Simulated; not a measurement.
# ²³Na MAS spectrum of paramagnetic NaFePO₄ at two spinning rates

NaFePO₄ in the orthorhombic space group Cmcm. Its Fe ions each carry a spin of 2, and some of their spin density reaches the other nuclei. That density was computed with PBEsol (U = 4 eV on Fe), relaxed atoms and all moments parallel, and scaled down to the polarisation that a field gives above the ordering temperature, as S(S + 1)/(T − θ), with θ set to zero, which leaves the size of the shifts rough. The spread of the sidebands comes from the dipole fields of the ions. The spectra are drawn for 11.7 T (131.8 MHz) and 330 K, with lines of a set width; real ones are often much broader and then run together.

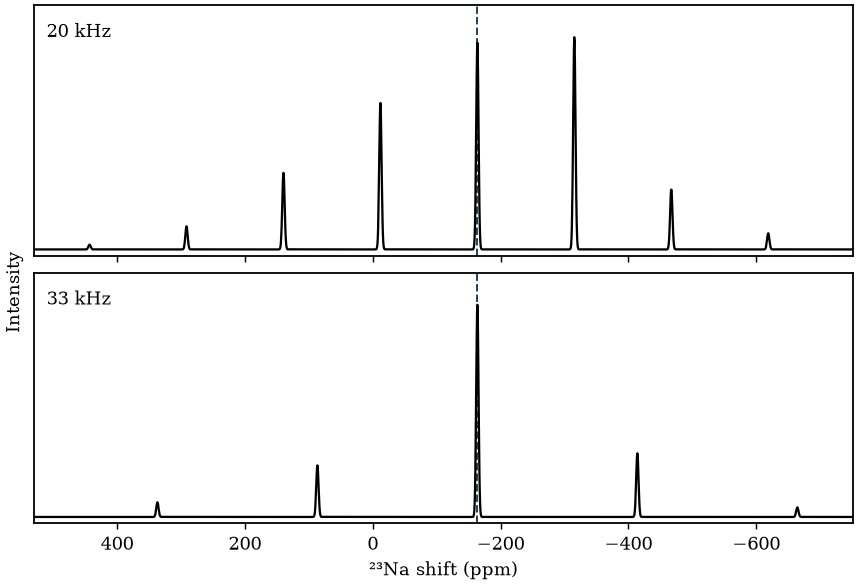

The isotropic line stands at −164 ppm (dashed) in both spectra. All others are sidebands, 152 ppm apart at 20 kHz and 250 ppm at 33 kHz, so they move when the rate changes and give themselves away. At 20 kHz a sideband is even stronger than the isotropic line. Orbital shifts and those from an anisotropic g aren't included. The moment is taken as spin alone, though Fe in this state can carry an orbital part. Quadrupolar couplings are left out too. The run says nothing on whether this crystal structure is the stable one.

The run (SCF and fields at the nuclei, PBEsol+U, spin-polarised, NaFePO4, 14 atoms, k-mesh 4×5×5, cutoff 420 eV) took 18 s on 4 threads of Intel Xeon Platinum 8488C (Sapphire Rapids), shared host.
